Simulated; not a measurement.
# B_Si in SiC (P6_3mc): charge-transition levels and formation energies

Aim: at which Fermi levels does B_Si in SiC (P6_3mc) change its charge? The model is a cell of 108 host atoms with 1 Si taken out and 1 B put in.

Calculated with an electronic-structure code; place-levels on r2SCAN runs: charge-transition levels and formation energies with image-charge correction and potential alignment at the atomic sites; PAW set soft_1.

Experimental background.

For SiC, 6H (bulk crystal, literature), “Charge spill-out and work function of few-layer graphene on SiC(0001)” (2018, arxiv:1806.04908) quotes earlier work: band gap (indirect gap, experimental literature value) 3.03 eV [Literature value cited in passing in the theory part; temperature and measurement method …].

Report form: the programs' logs are mostly left out.

## (1) The starting structure

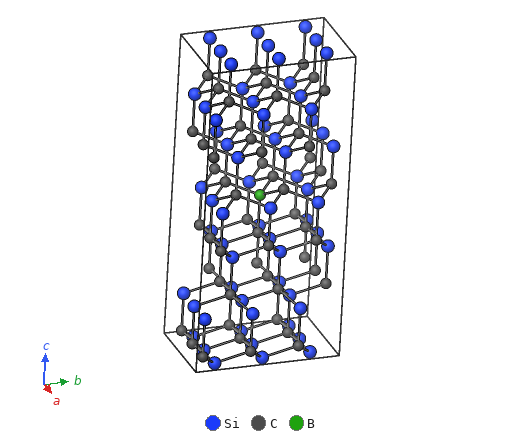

The starting structure, seen slightly off an axis (silicon blue, carbon dark grey, boron green). Some periodic images of atoms are drawn too.

The cell holds 108 atoms: 53 Si, 54 C and 1 B. Its edges and angles: a = 9.236 Å, b = 9.236 Å, c = 15.108 Å, α = 90.0°, β = 90.0°, γ = 120.0°. It derives from SiC (space group P6_3mc). Nearest the centre at fractional (0.667, 0.667, 0.500): B101 at 0.00 Å, C71 at 1.89 Å, C107 at 1.89 Å, C59 at 1.89 Å, C104 at 1.89 Å, Si77 at 3.08 Å, Si53 at 3.08 Å, Si5 at 3.08 Å.

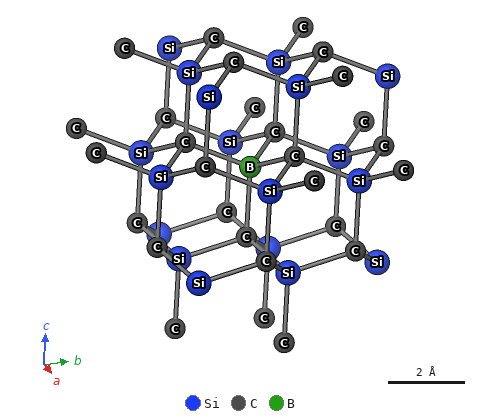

The atoms within 5 Å of the centre.

Known beforehand: the electronic dielectric constant, (7.09, 7.09, 7.35), and the static one, (10.43, 10.43, 10.95), computed on the host (DFPT, PBEsol, on the r2SCAN cell), and a cell off the functional's own equilibrium shifts the ionic part.

The cell's shortest repeat is 9.2 Å.

## (2) The runs of each charge state

A transition level is the Fermi level at which two charge states cost the same, so each charge needs its own total energy, at its own relaxed structure.

Each atom starts 0.05 Å or so off its site in a random direction: a symmetric start keeps its symmetry, and would miss off-centre moves and Jahn–Teller distortions. Forces are taken at one point at (¼, ¼, ¼). The cell holds 1 electron more than the neutral one, with a uniform background that keeps it neutral on the whole.

The sampling was tested on the host first: at the k-points planned (1x1x1 shifted 0.25 0.25 0.25) its energy lies -0.041 eV an atom from the dense-mesh value, a large miss, so this sampling is coarse for the host.

One of the inputs; charge, spin and start change from state to state.

Contents of qm1.relax/input.yaml:

```yaml
crystal:
  lattice:
    - [3.07866498, 0.0, 0.0]
    - [-1.53933249, 2.66620208, 0.0]
    - [0.0, 0.0, 15.1078644]
  atoms:
    - { symbol: Si, position: [0.33333333, 0.66666667, 0.8329854] }
    - { symbol: Si, position: [0.66666667, 0.33333333, 0.3329854] }
    - { symbol: Si, position: [0.66666667, 0.33333333, 0.66650102] }
    - { symbol: Si, position: [0.33333333, 0.66666667, 0.16650102] }
    - { symbol: Si, position: [0.0, 0.0, 0.49972248] }
    - { symbol: Si, position: [0.0, 0.0, 0.99972248] }
    - { symbol: C, position: [0.0, 0.0, 0.87436694] }
    - { symbol: C, position: [0.0, 0.0, 0.37436694] }
    - { symbol: C, position: [0.33333333, 0.66666667, 0.70799668] }
    - { symbol: C, position: [0.66666667, 0.33333333, 0.20799668] }
    - { symbol: C, position: [0.66666667, 0.33333333, 0.54152848] }
    - { symbol: C, position: [0.33333333, 0.66666667, 0.04152848] }
  supercell: [3, 3, 1]
  defects: [{ substitution: { at: 100, symbol: B } }]
total_charge: -1
basis:
  ecutwfc: 500
  xc_grid: 2
hamiltonian:
  xc: r2scan
  pseudopotentials: { kind: paw, paw: { folder: soft_1 } }
kpoints:
  mp_grid: { grid: [1, 1, 1], shift: [0.25, 0.25, 0.25] }
scf:
  occupations: { method: fixed }
  max_iter: 100
output:
  forces: true
  charged_corrections:
    epsilon: [7.09, 7.09, 7.35]
    static_epsilon: [10.43, 10.43, 10.95]
relax:
  f_tol: 0.02
  max_steps: 80
  random_displacement: { amplitude: 0.05, seed: 1655 }
checkpoint:
  write: "../qm1.relax.run"
  compress: false
  write_wavefunctions: true
  write_every: 100000
```

On the command line:

```bash
dft run input.yaml --threads 4 --pin off --max-ram 15073MiB --backend cpu --events-out ev --progress --plain --runs-dir out
```

Defect states can disperse in a cell of this size, so the energy is taken again at a 2×2×2 shifted mesh, on the relaxed structure.

The run of this state that the levels use, under r2SCAN:

Contents of qm1.point/input.yaml:

```yaml
crystal:
  checkpoint: "../qm1.relax.run"
  host: checkpoint
total_charge: -1
basis:
  ecutwfc: 500
  xc_grid: 2
hamiltonian:
  xc: r2scan
  pseudopotentials: { kind: paw, paw: { folder: soft_1 } }
kpoints:
  mp_grid: { grid: [2, 2, 2], shift: [0.5, 0.5, 0.5] }
scf:
  occupations: { method: fermi_dirac, width: 0.01 }
  max_iter: 100
output:
  forces: true
  eigenvalues: true
  charged_corrections:
    epsilon: [7.09, 7.09, 7.35]
    static_epsilon: [10.43, 10.43, 10.95]
    defect_position: [0.666667, 0.666667, 0.499722]
  eigenstates: { localisation: true }
  populations: true
  band_densities: [{ bands: [v1, v1] }, { bands: [c1, c1] }]
  write_density: true
  write_potential: true
  volumetric_format: npy
  elf: true
checkpoint:
  read: "../qm1.relax.run"
  write: "../qm1.point.run"
  compress: false
  write_wavefunctions: false
  write_every: 100000
```

Relaxations under r2SCAN at one point at (¼, ¼, ¼); times on 4 threads of Arm Neoverse V2, shared host:

| charge | moment (μB) | occupations | outcome | steps | largest displacement against the far atoms (Å) | time |
| --- | --- | --- | --- | --- | --- | --- |
| −1 | 0 | fixed | converged | 6 | 0.12 | 2.5 min |
| 0 | 1 | fixed | converged | 8 | 0.13 | 8 min |
| +1 | 0 | fixed | converged | 16 | 0.33 | 6 min |
| +1 | 2 | fixed | converged | 7 | 0.14 | 6.8 min |

Single points under r2SCAN at a 2×2×2 shifted mesh; times on 4 threads of Arm Neoverse V2, shared host:

| charge | moment (μB) | occupations | outcome | time |
| --- | --- | --- | --- | --- |
| −1 | 0 | fermi-dirac | converged | 2.7 min |
| 0 | 1 | fermi-dirac | converged | 7.1 min |
| +1 | 0 | fermi-dirac | converged | 2.9 min |
| +1 | 2 | fermi-dirac | converged | 6.7 min |

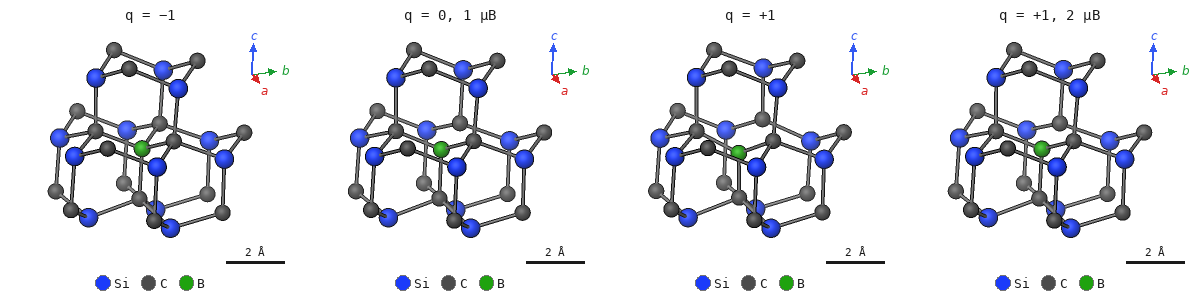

The structures near the centre after relaxation with r2SCAN, by charge.

Distances (Å) from B101 to the nearest atoms after relaxation with r2SCAN:

| charge | moment (μB) | 1. | 2. | 3. | 4. | 5. | 6. |
| --- | --- | --- | --- | --- | --- | --- | --- |
| −1 | 0 | C 1.77 | C 1.77 | C 1.77 | C 1.78 | Si 3.03 | Si 3.03 |
| 0 | 1 | C 1.73 | C 1.74 | C 1.75 | C 1.87 | Si 2.99 | Si 2.99 |
| +1 | 0 | C 1.66 | C 1.66 | C 1.66 | C 2.40 | Si 2.79 | Si 2.79 |
| +1 | 2 | C 1.72 | C 1.75 | C 1.76 | C 1.84 | Si 3.00 | Si 3.01 |

## (3) Levels against the band edges, r2SCAN

A charged cell interacts with its images and the background, and its potential has another zero than the host's. place-levels removes the first by a point-charge model, screened by the static dielectric constant since the ions have relaxed around the charge, and the second by comparing potentials at atoms far from the defect.

The host is a run of the defect-free crystal in the same cutoffs, grids and k-points, so that basis and sampling errors cancel in part in the differences. The host is run in a cell of 12 atoms on a matching mesh. Its band edges are searched through the zone by a band path, so the gap is smaller than, or equal to, that on the mesh. Chemical potentials are energies per atom of Si (diamond) and B (alpha-rhombohedral (B12)), run with the same functional and cutoff.

Contents of levels.point.yaml:

```yaml
host:
  run: host.point.run
states: [qm1.point.run, q0_M1.point.run, qp1.point.run, qp1_M2.point.run]
geometry_from:
  qm1.point.run: qm1.relax.run
  q0_M1.point.run: q0_M1.relax.run
  qp1.point.run: qp1.relax.run
  qp1_M2.point.run: qp1_M2.relax.run
  host.point.run: host.relax.run
chemical_potentials:
  Si:
    energy: -639.06578
    dataset: <sha256 of the dataset>
  B:
    energy: -156.554104
    dataset: <sha256 of the dataset>
epsilon: [7.09, 7.09, 7.35]
static_epsilon: [10.43, 10.43, 10.95]
vertical:
  - { from: qm1.point.run, to: qm1.point_neutral.run }
  - { from: qp1.point.run, to: qp1.point_neutral.run }
  - { from: qp1_M2.point.run, to: qp1_M2.point_neutral.run }
```

On the command line:

```bash
dft place-levels levels.point.yaml -- --threads 4 --pin off --max-ram 15073MiB
```

Wall time 0.52 s (4 threads of Arm Neoverse V2, shared host).

Levels between the charges placed, in eV above the valence top:

|  | gap (eV) | (+1/0) | (0/−1) |
| --- | --- | --- | --- |
| r2SCAN | 2.37 | 0.00 | 0.07 |

Corrections by state:

| charge | moment (μB) | image terms and alignment (eV) | band filling (eV) | ε used | over the lowest of its charge, as the program ranks them, band filling apart (eV) |
| --- | --- | --- | --- | --- | --- |
| +1 | 2.0 | -0.068 | -0.220 | principal values (10.43, 10.43, 10.95) | 0.000 |
| 0 | 1.0 | 0.000 | - | - | 0.000 |
| −1 | 0.0 | 0.258 | - | principal values (10.43, 10.43, 10.95) | 0.000 |
| +1 | 0.0 | -0.001 | - | principal values (10.43, 10.43, 10.95) | 0.103 |

The charged structures listed were also run neutral, and place-levels reads from each pair, by the potential or the spins, how wide the charge is by which they differ; that can be the carrier of either run.

| charge | rms radius (Å) | spread where it is widest against the cell (Å) | wide from (Å) | reading |
| --- | --- | --- | --- | --- |
| +1 | 6.2 | 5.11 | 2.62 | wide |
| −1 | 5.2 | 2.79 | 1.39 | wide |

The neutral runs of these pairs need not share the spin of the lowest neutral state, and very wide values only mean spread over the cell.

From the program's caveats on the states, each cut to its opening words:

- charge +1 (2 μB): it parts from the run at its places by a charge that spreads by about 5.1 Å along one vector (2.6 Å or more is wide), by its potential at epsilon [7.09, 7.09, [...]
- charge +1 (2 μB): a band-filling correction moves a carrier to the host's band edge, which changes its energy by -0.220 eV
- charge +1 (2 μB): its alignment with the host at atomic sites is doubtful: the mean over the far sites moves by +0.1076 eV from their farther parts to their nearer, more than [...]
- charge +1 (2 μB): the host's ions (past the first shell or, of a walk that freed a part, those that it held) aren't shown at rest: they stand up to 0.049 Å off their sites, 1.53 [...]
- charge +1 (2 μB): its moments are held at its close (magnetization.spin_locking), by a field of 0.087 eV a Bohr magneton, and its energy and levels are of the state that this [...]
- charge +1 (2 μB), 0 (1 μB): flagged: stability check not made
- charge 0 (1 μB): its moments are held at its close (magnetization.spin_locking), by a field of 0.019 eV a Bohr magneton, and its energy and levels are of the state that this [...]
- charge −1: how wide its charge is, is not read beside other atoms or cores, and a band state would take no correction
- charge +1: it parts from the run at its places by a charge that spreads by about 2.1 Å along one vector (1.4 Å or more is wide), by its potential at epsilon [7.09, 7.09, [...]

The host's formation energy from the elements is -0.356 eV per atom; it sets how far the chemical potentials can move.

Limit set by the element alone; other compounds of these elements are not counted. Chemical potentials from the elements' reference states: C 0.00 eV, Si -0.71 eV, B 0.00 eV. Formation energies (C-rich), with the Fermi level at the valence top and at the conduction bottom (gap 2.37 eV):

| charge | at valence top (eV) | at conduction bottom (eV) | correction included (eV) |
| --- | --- | --- | --- |
| +1 | 2.14 | 4.51 | -0.29 |
| 0 | 2.14 | 2.14 | 0.00 |
| −1 | 2.21 | -0.16 | 0.26 |

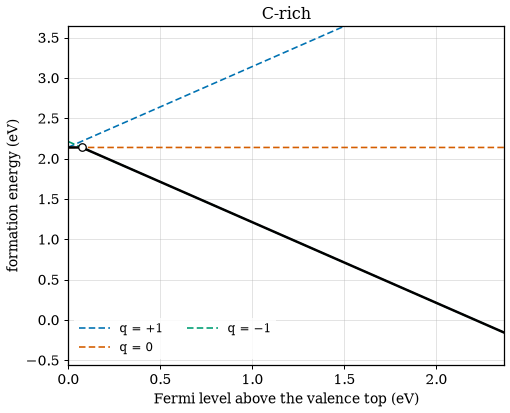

Formation energy against Fermi level; the thick line follows the lowest charge state and circles mark the transition levels.

Limit set by the element alone; other compounds of these elements are not counted. Chemical potentials from the elements' reference states: Si 0.00 eV, C -0.71 eV, B 0.00 eV. Formation energy by charge state (Si-rich; gap 2.37 eV):

| charge | at valence top (eV) | at conduction bottom (eV) | correction included (eV) |
| --- | --- | --- | --- |
| +1 | 2.85 | 5.22 | -0.29 |
| 0 | 2.85 | 2.85 | 0.00 |
| −1 | 2.92 | 0.56 | 0.26 |

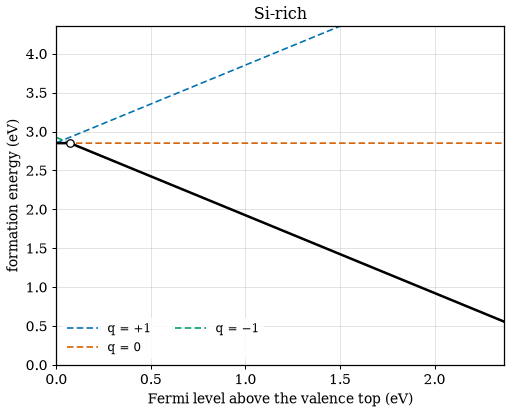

Formation energy against Fermi level; the thick line follows the lowest charge state and circles mark the transition levels.

## (4) The same at the relaxations' own k-points

The relaxations' own energies give the levels at their sampling, for comparison.

Contents of levels.relax_mesh.yaml:

```yaml
host:
  run: host.relax.run
states: [qm1.relax.run, q0_M1.relax.run, qp1.relax.run, qp1_M2.relax.run]
chemical_potentials:
  Si:
    energy: -639.06578
    dataset: <sha256 of the dataset>
  B:
    energy: -156.554104
    dataset: <sha256 of the dataset>
```

On the command line:

```bash
dft place-levels levels.relax_mesh.yaml -- --threads 4 --pin off --max-ram 15073MiB
```

It took 0.15 s on 4 threads.

Levels between neighbouring charges, in eV above the valence top:

|  | gap (eV) | (+1/0) | (0/−1) |
| --- | --- | --- | --- |
| one point at (¼, ¼, ¼) | 2.38 | -0.19 | 0.01 |
| a 2×2×2 shifted mesh | 2.37 | 0.00 | 0.07 |

Going from one point at (¼, ¼, ¼) to a 2×2×2 shifted mesh moves the levels that carry no band-filling term by up to 0.06 eV and formation energies against the elements by up to 0.25 eV; band-filling terms, which differ between samplings, are in these energies.

## (5) Results

```
gap of the host                                                          : 2.37 eV (r2SCAN)
level (plus 1/0)                                                         : 0.00 eV below the valence top (-0.22 eV above the valence top without the band-filling term)
level (0/minus 1)                                                        : 0.07 eV above the valence top
lowest of the charges placed, just above the valence top (0.02 eV)       : 0
lowest of the charges placed, just below the conduction bottom (0.02 eV) : −1
lowest formation energy at mid-gap of the charges run, C-rich            : 1.03 eV
lowest formation energy at mid-gap of the charges run, Si-rich           : 1.74 eV
standing of these levels                                                 : doubtful, see below
```

What this shows: Of the charges placed (−1, 0 and +1), the lowest changes at 0.07 eV (0/−1) above the valence top, in a gap of 2.37 eV. A neutral run at a charged structure lies 0.05 eV below the neutral state placed. Unless it holds a band carrier, charge 0 isn't at its lowest here, and with that energy the steps would read (+1/0) -0.05 eV and (0/−1) 0.12 eV, which can change which charges are lowest. (0/−1) lies nearer to a band edge than the share of the finite-size correction in it (0.26 eV), and that correction holds for a localised charge alone. (0/−1) lies 0.07 eV from a band edge, less than the doubt on such levels. Charges below −1 were not placed, so these runs say nothing of levels that involve them. States placed: +1 at 2 μB and 0 μB; 0 at 1 μB; −1 at 0 μB. Other spin states or structures, where not listed, weren't placed. The program finds carriers beyond a band edge of the host and adds a band-filling term at charge +1 (-0.22 eV); steps to such a charge show no bound level, and a defect level inside a band would be read the same way. B is taken at its element; compounds, which aren't counted here, bound the chemical potentials and would shift these formation energies. Going from one point at (¼, ¼, ¼) to a 2×2×2 shifted mesh moves the levels that carry no band-filling term by up to 0.06 eV and formation energies against the elements by up to 0.25 eV; band-filling terms, which differ between samplings, are in these energies. The program doubts the alignment of potentials for at least one state, a sign that the cell is small. What this leaves open: r2SCAN makes the gap too small and tends to spread out bound carriers; force components of up to 0.54 eV/Å remain in a run at the final settings.

Comparison with the measured values:

| quantity | measured | r2SCAN |
| --- | --- | --- |
| band gap (least gap of the host) (eV) | 3.03 | 2.37 (-0.66 eV) |

Measured values from arxiv:1806.04908 (2018).

**Verdict.** The band gap is off by -0.66 eV: a clear miss. Local and semilocal functionals usually give gaps below the measured ones. Zero-point and thermal motion shift the measured gap.

[Logs are printed without paths, hosts, clocks, repeated set-up lines and the standing remarks that a program may print on its own settings, such as how far it seeks lower states.]

[Hosts, paths, dates, database ids (printed as entryN), source tags and the programs' standing remarks are cut or masked in the printed files.]

[Where a table of states has a column of steps, it counts the stored structures, which are thinned; the runs took as many ionic steps or more.]

[A defect's name tells the site on which it was built; relaxed atoms can leave that site.]

[For some hosts the program warned that the k-mesh of the response run may be too coarse for force constants and the static dielectric constant; such warnings are not shown here.]
